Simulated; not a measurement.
# CuRh2O4: which magnetic order is lowest, part 2 of 3

A self-consistent run ends on one state, which hangs on the start. Several orders of CuRh2O4 are therefore started and their energies compared.

Plane-wave spin-polarised DFT; first run at PBE with U = 6 eV on Cu d and U = 2 eV on Rh d; each input names its own settings.

So far, largest site moment (μB): step 2 (order 1, typed as ferro ++++++) 0.436.

## Step 3: Order 2, typed as antiferro +−++−−

Level of this step: PBE with U = 6 eV on Cu d and U = 2 eV on Rh d; plane-wave spin-polarised DFT, collinear, default PAW files, self-consistent single point.

Opposed moments come next; the k mesh has the same density, so that energies compare.

The shells start from the occupation matrices of the lowest run so far, in the hope that the orders share one orbital state.

Input file input.yaml:

```yaml
crystal:
  lattice:
    - [-3.0878, 3.0878, 3.9503]
    - [3.0878, -3.0878, 3.9503]
    - [3.0878, 3.0878, -3.9503]
  atoms:
    - { symbol: Cu, position: [0.0, 0.0, 0.0], spin: 1.0 }
    - { symbol: Cu, position: [0.75, 0.25, 0.5], spin: -1.0 }
    - { symbol: Rh, position: [0.875, 0.625, 0.25], spin: 1.0 }
    - { symbol: Rh, position: [0.375, 0.625, 0.25], spin: 1.0 }
    - { symbol: Rh, position: [0.375, 0.625, 0.75], spin: -1.0 }
    - { symbol: Rh, position: [0.375, 0.125, 0.75], spin: -1.0 }
    - { symbol: O, position: [0.5856, 0.3663, 0.2193] }
    - { symbol: O, position: [0.1163, 0.397, 0.2807] }
    - { symbol: O, position: [0.147, 0.3663, 0.7807] }
    - { symbol: O, position: [0.1163, 0.8356, 0.7193] }
    - { symbol: O, position: [0.1644, 0.8837, 0.2807] }
    - { symbol: O, position: [0.6337, 0.4144, 0.7807] }
    - { symbol: O, position: [0.603, 0.8837, 0.7193] }
    - { symbol: O, position: [0.6337, 0.853, 0.2193] }
magnetization:
  spin_polarized: true
kpoints:
  mp_grid: { grid: [6, 6, 6] }
hamiltonian:
  xc: pbe
  hubbard:
    occupation_matrices:
      a0_more:
        matrix:
          - [0.9946, 0.0, 0.0, 0.0, 0.0]
          - [0.0, 0.9904, 0.0, 0.0, 0.0]
          - [0.0, 0.0, 0.9904, 0.0, 0.0]
          - [0.0, 0.0, 0.0, 0.9898, 0.0]
          - [0.0, 0.0, 0.0, 0.0, 0.9943]
      a0_less:
        matrix:
          - [0.9938, 0.0, 0.0, 0.0, 0.0]
          - [0.0, 0.9884, 0.0, 0.0, 0.0]
          - [0.0, 0.0, 0.9884, 0.0, 0.0]
          - [0.0, 0.0, 0.0, 0.5719, 0.0]
          - [0.0, 0.0, 0.0, 0.0, 0.994]
      a1_more:
        matrix:
          - [0.9946, 0.0, 0.0, 0.0, 0.0]
          - [0.0, 0.9904, 0.0, 0.0, 0.0]
          - [0.0, 0.0, 0.9904, 0.0, 0.0]
          - [0.0, 0.0, 0.0, 0.9898, 0.0]
          - [0.0, 0.0, 0.0, 0.0, 0.9943]
      a1_less:
        matrix:
          - [0.9938, 0.0, 0.0, 0.0, 0.0]
          - [0.0, 0.9884, 0.0, 0.0, 0.0]
          - [0.0, 0.0, 0.9884, 0.0, 0.0]
          - [0.0, 0.0, 0.0, 0.5719, 0.0]
          - [0.0, 0.0, 0.0, 0.0, 0.994]
      a2_more:
        matrix:
          - [0.4361, 0.0, 0.0674, -0.0185, 0.0]
          - [0.0, 0.9875, 0.0, 0.0, -0.0472]
          - [0.0674, 0.0, 0.9776, 0.0065, 0.0]
          - [-0.0185, 0.0, 0.0065, 0.9869, 0.0]
          - [0.0, -0.0472, 0.0, 0.0, 0.4238]
      a2_less:
        matrix:
          - [0.4345, 0.0, 0.046, -0.0167, 0.0]
          - [0.0, 0.9556, 0.0, 0.0, -0.0598]
          - [0.046, 0.0, 0.9403, 0.0048, 0.0]
          - [-0.0167, 0.0, 0.0048, 0.9734, 0.0]
          - [0.0, -0.0598, 0.0, 0.0, 0.4269]
      a3_more:
        matrix:
          - [0.4361, -0.0674, 0.0, 0.0185, 0.0]
          - [-0.0674, 0.9776, 0.0, 0.0065, 0.0]
          - [0.0, 0.0, 0.9875, 0.0, 0.0472]
          - [0.0185, 0.0065, 0.0, 0.9869, 0.0]
          - [0.0, 0.0, 0.0472, 0.0, 0.4238]
      a3_less:
        matrix:
          - [0.4345, -0.046, 0.0, 0.0167, 0.0]
          - [-0.046, 0.9403, 0.0, 0.0048, 0.0]
          - [0.0, 0.0, 0.9556, 0.0, 0.0598]
          - [0.0167, 0.0048, 0.0, 0.9734, 0.0]
          - [0.0, 0.0, 0.0598, 0.0, 0.4269]
      a4_more:
        matrix:
          - [0.4361, 0.0, -0.0674, -0.0185, 0.0]
          - [0.0, 0.9875, 0.0, 0.0, 0.0472]
          - [-0.0674, 0.0, 0.9776, -0.0065, 0.0]
          - [-0.0185, 0.0, -0.0065, 0.9869, 0.0]
          - [0.0, 0.0472, 0.0, 0.0, 0.4238]
      a4_less:
        matrix:
          - [0.4345, 0.0, -0.046, -0.0167, 0.0]
          - [0.0, 0.9556, 0.0, 0.0, 0.0598]
          - [-0.046, 0.0, 0.9403, -0.0048, 0.0]
          - [-0.0167, 0.0, -0.0048, 0.9734, 0.0]
          - [0.0, 0.0598, 0.0, 0.0, 0.4269]
      a5_more:
        matrix:
          - [0.4361, 0.0674, 0.0, 0.0185, 0.0]
          - [0.0674, 0.9776, 0.0, -0.0065, 0.0]
          - [0.0, 0.0, 0.9875, 0.0, -0.0472]
          - [0.0185, -0.0065, 0.0, 0.9869, 0.0]
          - [0.0, 0.0, -0.0472, 0.0, 0.4238]
      a5_less:
        matrix:
          - [0.4345, 0.046, 0.0, 0.0167, 0.0]
          - [0.046, 0.9403, 0.0, -0.0048, 0.0]
          - [0.0, 0.0, 0.9556, 0.0, -0.0598]
          - [0.0167, -0.0048, 0.0, 0.9734, 0.0]
          - [0.0, 0.0, -0.0598, 0.0, 0.4269]
    sites:
      - { site: 0, l: d, u_eff: 6.0, starting_ns: [{ spin: up, occupation_matrix: a0_more }, { spin: down, occupation_matrix: a0_less }] }
      - { site: 1, l: d, u_eff: 6.0, starting_ns: [{ spin: up, occupation_matrix: a1_less }, { spin: down, occupation_matrix: a1_more }] }
      - { site: 2, l: d, u_eff: 2.0, starting_ns: [{ spin: up, occupation_matrix: a2_more }, { spin: down, occupation_matrix: a2_less }] }
      - { site: 3, l: d, u_eff: 2.0, starting_ns: [{ spin: up, occupation_matrix: a3_more }, { spin: down, occupation_matrix: a3_less }] }
      - { site: 4, l: d, u_eff: 2.0, starting_ns: [{ spin: up, occupation_matrix: a4_less }, { spin: down, occupation_matrix: a4_more }] }
      - { site: 5, l: d, u_eff: 2.0, starting_ns: [{ spin: up, occupation_matrix: a5_less }, { spin: down, occupation_matrix: a5_more }] }
scf:
  occupations: { method: fermi_dirac, width: 0.1 }
  lower_state_search: "off"
checkpoint:
  write: ground.run
  compress: false
  write_wavefunctions: false
  write_every: 100000
```

On the command line:

```bash
$ dft run input.yaml --threads 4 --pin off --max-ram 15360MiB --backend cpu --events-out ev --progress --plain --runs-dir out
```

Numbers of over 12 decimals in the logs are rounded to 6 here.

The program printed:

```text
[...]
Crystal: 14 atoms, lattice volume = 150.657 Å³
Basis set: ecut = 420 eV, 2941 PW (Γ)
Bands: 96, of which v1, the nominal top of the filled ones, is band 77 counted from 1 (76 counted from 0)
Symmetry: 2 space group operations
[...]
k-points: 68 of 216 (time reversal used)
[...]
Starting moments: Σ|m| = 6 μB on 6 of 14 sites
Starting magnetic order: altermagnet, d-wave, planar spin-momentum locking; spin-degenerate planes through Γ normal to [1 -1 0], [1 1 0] of the run's lattice
[...]
SCF iter   1: F=—  HF=-43386.650962 eV  |F-HF|=—  |Δ(HF+E_count)|=         —  Δρ=1.04e-1 (↑1.04e-1 ↓1.04e-1)  dr2=2.64e1  dr2_m=5.35e0  M=-0.000 μB ∫|m|=1.690 μB  β_m=0.30  ethr=3.10e-3  ⟨swp⟩=5.3  Hψ=43182  notcnv=0  defer=290
[...]
SCF iter  23: F=-43383.794339 eV  HF=-43383.794339 eV  |F-HF|=2.38e-8  |Δ(HF+E_count)|=   3.24e-9  Δρ=2.48e-6 (↑2.48e-6 ↓2.35e-6)  dr2=2.96e-8  dr2_m=7.77e-10  M=0.000 μB ∫|m|=1.433 μB  ethr=6.49e-11  ⟨swp⟩=1.0  Hψ=31210  notcnv=0
SCF 1 converged in 23 iterations: F = -43383.794339 eV  dr2 = 2.96e-8
[...]
SCF converged after 23 iterations
Magnetization: 0.0000 μB (77.0000 up, 77.0000 down)
Absolute magnetization: 1.4154 μB (∫|ρ↑−ρ↓|, with the PAW one-centre terms)
[...]
Per-site moments (μB) at R_I (Å): [(0.452706, 0.809305), (-0.452700, 0.809305), (2.0645299743892074e-6, 0.846722), (2.0645299744851525e-6, 0.846722), (-2.3541949303932057e-6, 0.846722), (-2.354194930424252e-6, 0.846722), (-0.043421, 0.809305), (0.043435, 0.809305), (-0.043435, 0.809305), (0.043422, 0.809305), (0.043435, 0.809305), (-0.043435, 0.809305), (0.043422, 0.809305), (-0.043421, 0.809305)]
Free energy (F): -43383.794339 eV
[...]
Internal energy: -43383.659437 eV  (E = F + TS)
E sigma→0 (E₀):  -43383.726888 eV
Entropy (-TS):   -0.134903 eV (-9.636 meV/atom)
Fermi energy:    12.775105 eV
[...]
--- Specified on-site occupations, and those of the state reported ---
  electrons in the specified blocks: 49.1624 specified, 49.1343 found
  site 3 (l=d) ↓: largest change of an orbital's occupation 0.0266; electrons 3.7307 specified, 3.7725 found; spectral distance 0.0297
[...]
site 5 (l=d) ↑: largest change of an orbital's occupation 0.0266; electrons 3.7307 specified, 3.7725 found; spectral distance 0.0296
[...]
and 4 further, of a largest change up to 0.0212
Occupation matrices written to <dir>
```

Wall time 2 min (4 threads of Arm Neoverse V1, shared host); peak memory 1.8 GiB; 8.1 min of CPU time.

Site moment by atom:

```csv
atom,site moment (μB)
Cu1,0.453
Cu2,-0.453
Rh3,0.000
Rh4,0.000
Rh5,0.000
Rh6,0.000
O7,-0.043
O8,0.043
O9,-0.043
O10,0.043
O11,0.043
O12,-0.043
O13,0.043
O14,-0.043
```

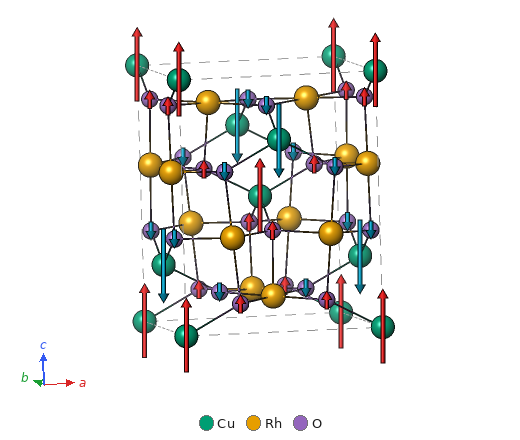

Site moment as arrows, the longest 0.453 μB. Up and down stand for the sign. Arrows give size and sign along the axis of quantisation, drawn up and down the page. Each arrow also spans its atom, so small moments look longer than they are. The two directions have two colours. Some periodic images of atoms are drawn too.

The run ends antiferromagnetic, with moments up to 0.453 μB; some typed moments fell under 0.15 μB, 2.08 meV an atom above the first run in free energy.

## Step 4: Start 3: antiferro +−+−+−

The density is converged from the given moments; the state reached depends on that start.

To compare like with like, the orbital state of the lowest run so far is carried over.

input.yaml: that of step 3 with these lines changed.

```diff
@@ -9,4 +9,4 @@
     - { symbol: Rh, position: [0.875, 0.625, 0.25], spin: 1.0 }
-    - { symbol: Rh, position: [0.375, 0.625, 0.25], spin: 1.0 }
-    - { symbol: Rh, position: [0.375, 0.625, 0.75], spin: -1.0 }
+    - { symbol: Rh, position: [0.375, 0.625, 0.25], spin: -1.0 }
+    - { symbol: Rh, position: [0.375, 0.625, 0.75], spin: 1.0 }
     - { symbol: Rh, position: [0.375, 0.125, 0.75], spin: -1.0 }
@@ -116,4 +116,4 @@
       - { site: 2, l: d, u_eff: 2.0, starting_ns: [{ spin: up, occupation_matrix: a2_more }, { spin: down, occupation_matrix: a2_less }] }
-      - { site: 3, l: d, u_eff: 2.0, starting_ns: [{ spin: up, occupation_matrix: a3_more }, { spin: down, occupation_matrix: a3_less }] }
-      - { site: 4, l: d, u_eff: 2.0, starting_ns: [{ spin: up, occupation_matrix: a4_less }, { spin: down, occupation_matrix: a4_more }] }
+      - { site: 3, l: d, u_eff: 2.0, starting_ns: [{ spin: up, occupation_matrix: a3_less }, { spin: down, occupation_matrix: a3_more }] }
+      - { site: 4, l: d, u_eff: 2.0, starting_ns: [{ spin: up, occupation_matrix: a4_more }, { spin: down, occupation_matrix: a4_less }] }
       - { site: 5, l: d, u_eff: 2.0, starting_ns: [{ spin: up, occupation_matrix: a5_less }, { spin: down, occupation_matrix: a5_more }] }
```

The program printed:

```text
[...]
Crystal: 14 atoms, lattice volume = 150.657 Å³
Basis set: ecut = 420 eV, 2941 PW (Γ)
Bands: 96, of which v1, the nominal top of the filled ones, is band 77 counted from 1 (76 counted from 0)
Symmetry: 4 space group operations
[...]
k-points: 46 of 216 (time reversal used)
[...]
Starting moments: Σ|m| = 6 μB on 6 of 14 sites
[...]
Free energy (F): -43383.794339 eV
[...]
Internal energy: -43383.659474 eV  (E = F + TS)
E sigma→0 (E₀):  -43383.726907 eV
Entropy (-TS):   -0.134865 eV (-9.633 meV/atom)
Fermi energy:    12.775180 eV
[...]
--- Specified on-site occupations, and those of the state reported ---
  electrons in the specified blocks: 49.1624 specified, 49.1343 found
[...]
and 4 further, of a largest change up to 0.0212
Occupation matrices written to <dir>
[key lines of the parts left out:]
SCF converged after 26 iterations
Magnetization: 0.0000 μB (77.0000 up, 77.0000 down)
```

Elapsed: 98 s, on 4 threads; peak memory 1.4 GiB; 6.5 min of CPU time.

Site moment by atom:

```csv
atom,site moment (μB)
Cu1,0.453
Cu2,-0.453
Rh3,0.000
Rh4,0.000
Rh5,0.000
Rh6,0.000
O7,-0.043
O8,0.043
O9,-0.043
O10,0.043
O11,0.043
O12,-0.043
O13,0.043
O14,-0.043
```

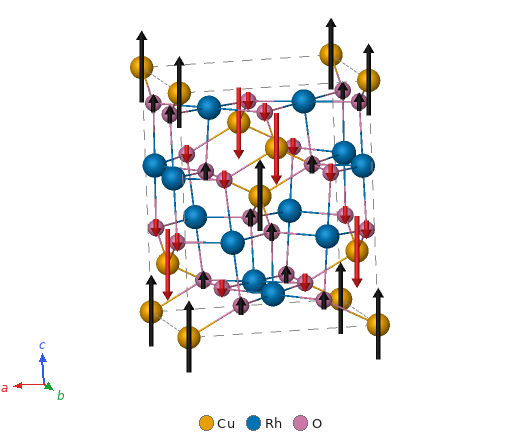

Site moment as arrows, the longest 0.453 μB. Up and down stand for the sign. Arrows give size and sign along the axis of quantisation, drawn up and down the page. Each arrow also spans its atom, so small moments look longer than they are. The two directions have two colours. Some periodic images of atoms are drawn too.

The run ends antiferromagnetic, with moments up to 0.453 μB; some typed moments fell under 0.15 μB, 2.08 meV an atom above the first run in free energy.

## Step 5: Start 4: ferri +++−−−

The density is converged from the given moments; the state reached depends on that start.

The shells start from the occupation matrices of the lowest run so far, in the hope that the orders share one orbital state.

input.yaml: that of step 4 with these lines changed.

```diff
@@ -7,6 +7,6 @@
     - { symbol: Cu, position: [0.0, 0.0, 0.0], spin: 1.0 }
-    - { symbol: Cu, position: [0.75, 0.25, 0.5], spin: -1.0 }
+    - { symbol: Cu, position: [0.75, 0.25, 0.5], spin: 1.0 }
     - { symbol: Rh, position: [0.875, 0.625, 0.25], spin: 1.0 }
     - { symbol: Rh, position: [0.375, 0.625, 0.25], spin: -1.0 }
-    - { symbol: Rh, position: [0.375, 0.625, 0.75], spin: 1.0 }
+    - { symbol: Rh, position: [0.375, 0.625, 0.75], spin: -1.0 }
     - { symbol: Rh, position: [0.375, 0.125, 0.75], spin: -1.0 }
@@ -114,6 +114,6 @@
       - { site: 0, l: d, u_eff: 6.0, starting_ns: [{ spin: up, occupation_matrix: a0_more }, { spin: down, occupation_matrix: a0_less }] }
-      - { site: 1, l: d, u_eff: 6.0, starting_ns: [{ spin: up, occupation_matrix: a1_less }, { spin: down, occupation_matrix: a1_more }] }
+      - { site: 1, l: d, u_eff: 6.0, starting_ns: [{ spin: up, occupation_matrix: a1_more }, { spin: down, occupation_matrix: a1_less }] }
       - { site: 2, l: d, u_eff: 2.0, starting_ns: [{ spin: up, occupation_matrix: a2_more }, { spin: down, occupation_matrix: a2_less }] }
       - { site: 3, l: d, u_eff: 2.0, starting_ns: [{ spin: up, occupation_matrix: a3_less }, { spin: down, occupation_matrix: a3_more }] }
-      - { site: 4, l: d, u_eff: 2.0, starting_ns: [{ spin: up, occupation_matrix: a4_more }, { spin: down, occupation_matrix: a4_less }] }
+      - { site: 4, l: d, u_eff: 2.0, starting_ns: [{ spin: up, occupation_matrix: a4_less }, { spin: down, occupation_matrix: a4_more }] }
       - { site: 5, l: d, u_eff: 2.0, starting_ns: [{ spin: up, occupation_matrix: a5_less }, { spin: down, occupation_matrix: a5_more }] }
```

The program printed:

```text
[...]
Crystal: 14 atoms, lattice volume = 150.657 Å³
Basis set: ecut = 420 eV, 2941 PW (Γ)
Bands: 96, of which v1, the nominal top of the filled ones, is band 77 counted from 1 (76 counted from 0)
Symmetry: 4 space group operations
[...]
k-points: 68 of 216
[...]
Starting moments: Σ|m| = 6 μB on 6 of 14 sites
[...]
Free energy (F): -43383.823472 eV
[...]
Internal energy: -43383.699005 eV  (E = F + TS)
E sigma→0 (E₀):  -43383.761238 eV
Entropy (-TS):   -0.124467 eV (-8.891 meV/atom)
Fermi energy:    12.743769 eV
[...]
--- Specified on-site occupations, and those of the state reported ---
  electrons in the specified blocks: 49.1624 specified, 49.1618 found
[...]
and 4 further, of a largest change up to 0.0000
Occupation matrices written to <dir>
[key lines of the parts left out:]
SCF converged after 22 iterations
Magnetization: 1.8111 μB (77.9055 up, 76.0945 down)
```

Wall time 72 s (4 threads); peak memory 1.8 GiB; 4.7 min of CPU time.

The run ends ferromagnetic, with moments up to 0.436 μB; some typed moments fell under 0.15 μB.

## Step 6: Run 5 (ferri +++−+−)

To compare like with like, the orbital state of the lowest run so far is carried over.

input.yaml: that of step 5 with these lines changed.

```diff
@@ -10,3 +10,3 @@
     - { symbol: Rh, position: [0.375, 0.625, 0.25], spin: -1.0 }
-    - { symbol: Rh, position: [0.375, 0.625, 0.75], spin: -1.0 }
+    - { symbol: Rh, position: [0.375, 0.625, 0.75], spin: 1.0 }
     - { symbol: Rh, position: [0.375, 0.125, 0.75], spin: -1.0 }
@@ -69,3 +69,3 @@
           - [-0.0167, 0.0, 0.0048, 0.9734, 0.0]
-          - [0.0, -0.0598, 0.0, 0.0, 0.4269]
+          - [0.0, -0.0598, 0.0, 0.0, 0.4268]
       a3_more:
@@ -83,3 +83,3 @@
           - [0.0167, 0.0048, 0.0, 0.9734, 0.0]
-          - [0.0, 0.0, 0.0598, 0.0, 0.4269]
+          - [0.0, 0.0, 0.0598, 0.0, 0.4268]
       a4_more:
@@ -97,3 +97,3 @@
           - [-0.0167, 0.0, -0.0048, 0.9734, 0.0]
-          - [0.0, 0.0598, 0.0, 0.0, 0.4269]
+          - [0.0, 0.0598, 0.0, 0.0, 0.4268]
       a5_more:
@@ -111,3 +111,3 @@
           - [0.0167, -0.0048, 0.0, 0.9734, 0.0]
-          - [0.0, 0.0, -0.0598, 0.0, 0.4269]
+          - [0.0, 0.0, -0.0598, 0.0, 0.4268]
     sites:
@@ -117,3 +117,3 @@
       - { site: 3, l: d, u_eff: 2.0, starting_ns: [{ spin: up, occupation_matrix: a3_less }, { spin: down, occupation_matrix: a3_more }] }
-      - { site: 4, l: d, u_eff: 2.0, starting_ns: [{ spin: up, occupation_matrix: a4_less }, { spin: down, occupation_matrix: a4_more }] }
+      - { site: 4, l: d, u_eff: 2.0, starting_ns: [{ spin: up, occupation_matrix: a4_more }, { spin: down, occupation_matrix: a4_less }] }
       - { site: 5, l: d, u_eff: 2.0, starting_ns: [{ spin: up, occupation_matrix: a5_less }, { spin: down, occupation_matrix: a5_more }] }
```

The program printed:

```text
[...]
Crystal: 14 atoms, lattice volume = 150.657 Å³
Basis set: ecut = 420 eV, 2941 PW (Γ)
Bands: 96, of which v1, the nominal top of the filled ones, is band 77 counted from 1 (76 counted from 0)
Symmetry: 8 space group operations
[...]
k-points: 46 of 216
[...]
Starting moments: Σ|m| = 6 μB on 6 of 14 sites
[...]
Free energy (F): -43383.823472 eV
[...]
Internal energy: -43383.699006 eV  (E = F + TS)
E sigma→0 (E₀):  -43383.761239 eV
Entropy (-TS):   -0.124466 eV (-8.890 meV/atom)
Fermi energy:    12.743779 eV
[...]
--- Specified on-site occupations, and those of the state reported ---
  electrons in the specified blocks: 49.1620 specified, 49.1618 found
[...]
and 4 further, of a largest change up to 0.0000
Occupation matrices written to <dir>
[key lines of the parts left out:]
SCF converged after 21 iterations
Magnetization: 1.8111 μB (77.9055 up, 76.0945 down)
```

It took 46 s on 4 threads; peak memory 1.4 GiB; 3 min of CPU time.

The run ends ferromagnetic, with moments up to 0.436 μB; some typed moments fell under 0.15 μB.

## Step 7: Run 6 (ferri +++−−−)

An open shell under U can end in several orbital states, so this order is run again from the occupation matrices of the lowest run so far.

input.yaml: that of step 6 with these lines changed.

```diff
@@ -10,3 +10,3 @@
     - { symbol: Rh, position: [0.375, 0.625, 0.25], spin: -1.0 }
-    - { symbol: Rh, position: [0.375, 0.625, 0.75], spin: 1.0 }
+    - { symbol: Rh, position: [0.375, 0.625, 0.75], spin: -1.0 }
     - { symbol: Rh, position: [0.375, 0.125, 0.75], spin: -1.0 }
@@ -117,3 +117,3 @@
       - { site: 3, l: d, u_eff: 2.0, starting_ns: [{ spin: up, occupation_matrix: a3_less }, { spin: down, occupation_matrix: a3_more }] }
-      - { site: 4, l: d, u_eff: 2.0, starting_ns: [{ spin: up, occupation_matrix: a4_more }, { spin: down, occupation_matrix: a4_less }] }
+      - { site: 4, l: d, u_eff: 2.0, starting_ns: [{ spin: up, occupation_matrix: a4_less }, { spin: down, occupation_matrix: a4_more }] }
       - { site: 5, l: d, u_eff: 2.0, starting_ns: [{ spin: up, occupation_matrix: a5_less }, { spin: down, occupation_matrix: a5_more }] }
```

The program printed:

```text
[...]
Crystal: 14 atoms, lattice volume = 150.657 Å³
Basis set: ecut = 420 eV, 2941 PW (Γ)
Bands: 96, of which v1, the nominal top of the filled ones, is band 77 counted from 1 (76 counted from 0)
Symmetry: 4 space group operations
[...]
k-points: 68 of 216
[...]
Starting moments: Σ|m| = 6 μB on 6 of 14 sites
[...]
Free energy (F): -43383.823472 eV
[...]
Internal energy: -43383.699005 eV  (E = F + TS)
E sigma→0 (E₀):  -43383.761238 eV
Entropy (-TS):   -0.124467 eV (-8.891 meV/atom)
Fermi energy:    12.743769 eV
[...]
--- Specified on-site occupations, and those of the state reported ---
  electrons in the specified blocks: 49.1620 specified, 49.1618 found
[...]
and 4 further, of a largest change up to 0.0000
Occupation matrices written to <dir>
[key lines of the parts left out:]
SCF converged after 22 iterations
Magnetization: 1.8111 μB (77.9055 up, 76.0945 down)
```

Elapsed: 72 s, on 4 threads; peak memory 1.8 GiB.

The run ends ferromagnetic, with moments up to 0.436 μB; some typed moments fell under 0.15 μB.

It ends on the same state as the earlier run of this order.

(Continued in part 3 of 3.)

[Logs and program files are shortened in this print: banners, set-up blocks, solver, clock and traceback lines can be left out without a mark of their own.]

[Logs are printed without paths, hosts, clocks, repeated set-up lines and the standing remarks that a program may print on its own settings, such as how far it seeks lower states.]

[Hosts, paths, dates, database ids (printed as entryN), source tags and the programs' standing remarks are cut or masked in the printed files.]

[Where a cell is said to come from a database of computed structures, the database is the Materials Project.]
